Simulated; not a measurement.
**HfTe2 (slab): density, localisation and related maps**

Input file:

```
crystal:
  lattice:
    - [3.9924001523, 0.0, 0.0]
    - [-1.9962000761, 3.457519954, 0.0]
    - [0.0, 0.0, 25.5105784484]
  atoms:
    - { symbol: Te, position: [0.66666667, 0.33333334, 0.2939956856] }
    - { symbol: Hf, position: [0.0, 0.0, 0.3621677136] }
    - { symbol: Te, position: [0.33333333, 0.66666666, 0.4303397416] }
    - { symbol: Te, position: [0.66666667, 0.33333334, 0.5696602584] }
    - { symbol: Hf, position: [0.0, 0.0, 0.6378322864] }
    - { symbol: Te, position: [0.33333333, 0.66666666, 0.7060043144] }
hamiltonian:
  xc: pbe
  pseudopotentials: { kind: paw }
kpoints:
  mp_grid: { grid: [8, 8, 1] }
scf:
  occupations: { method: fermi_dirac, width: 0.05 }
output:
  forces: true
  eigenvalues: true
  write_density: true
  write_potential: true
  elf: true
  volumetric_format: npy
efield:
  axis: 3
  dipole_correction: true
  ramp_width: 0.04
```

Launched as:

```sh
dft run input.yaml --threads 4 --pin off --max-ram 11264MiB --backend cpu --events-out ev --progress --plain --runs-dir out
```

Level of theory: Kohn-Sham DFT of a periodic cell, PBE, built-in PAW.

Core electrons are frozen (PAW), and the valence fields are smoothed inside the atomic spheres.

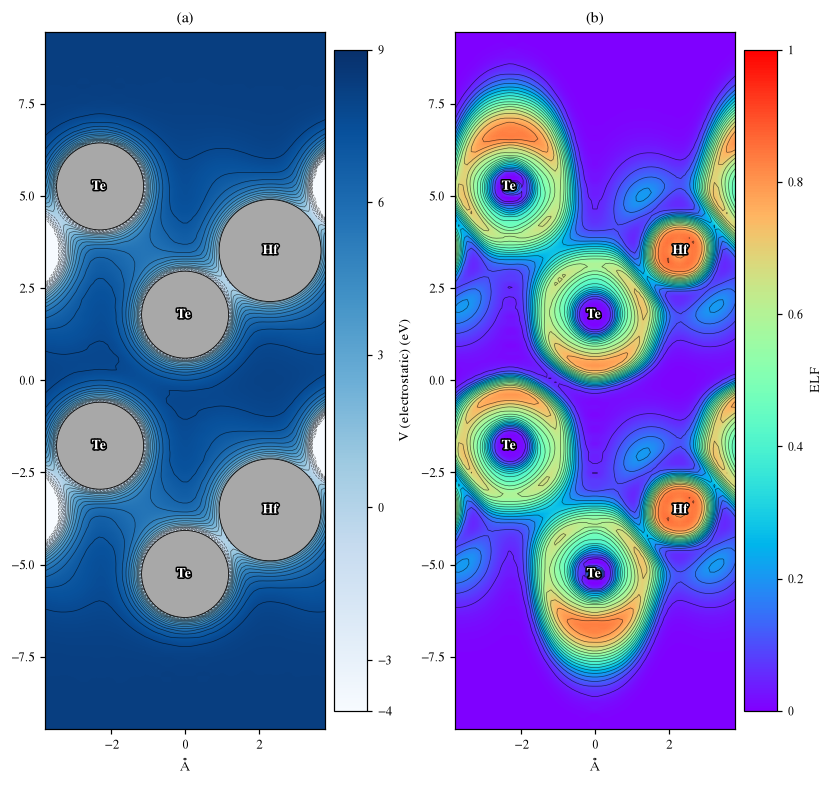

Figure 1. (a) electrostatic potential energy of an electron; (b) ELF on the (110) plane of the calculation cell, a cut from vacuum to vacuum. Grey discs cover the atomic cores in the potential map.

**What does the map show?**

The section cuts through Te and Hf sites.
Hf–Te (2.89 Å): the ELF peaks at about 0.70 in the valence shell of Te, 1.3 Å from its nucleus, and is about 0.60 at the midpoint.
The features right at Hf lie inside the PAW spheres, where the map follows smoothed inner orbitals and isn't to be read closely.
Outside the cores the potential energy rises away from the atoms and is highest in the vacuum; its zero is arbitrary.

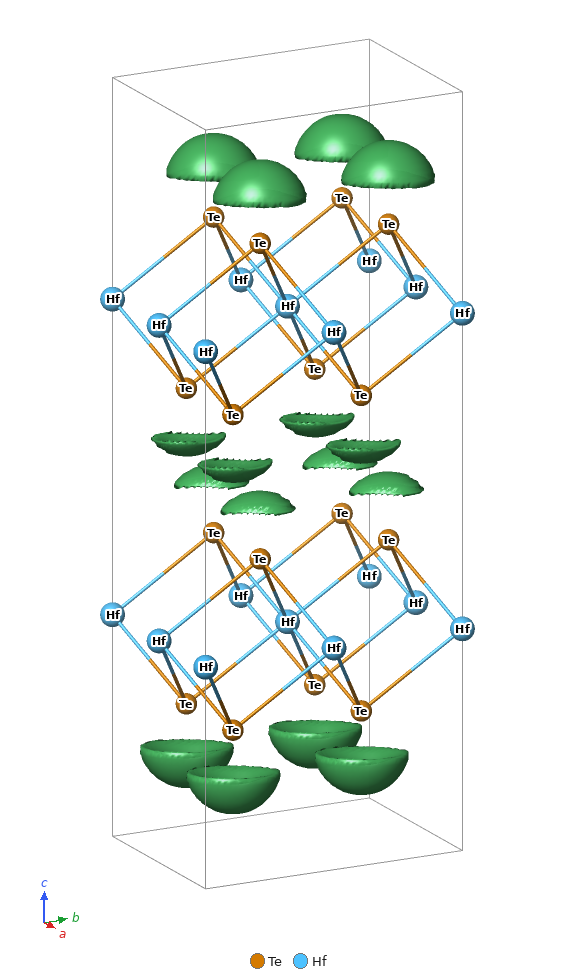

Figure 2. Isosurface of the ELF at 0.75 (green), seen slightly off an axis. Only the valence region is drawn (cores and ρ < 0.01 e/Å³ removed). Sticks mark near contacts.

**Describe the localisation domains.**

At this value the surface marks out four lobes on Te, pointing away from the bonds (lone pairs), counted in one cell of 6 atoms. Counts are for one cell; the picture repeats the cell along the surface.

**Does the calculation make it a metal, or give it a gap?**

It is gapless in this calculation (a metal or semimetal).

The run behind this (6 atoms in its input) took 7.3 s (wall time) on 4 threads of Arm Neoverse V2, with a peak memory of 0.89 GiB. The host was shared, so the time is rough. The program was a development build.
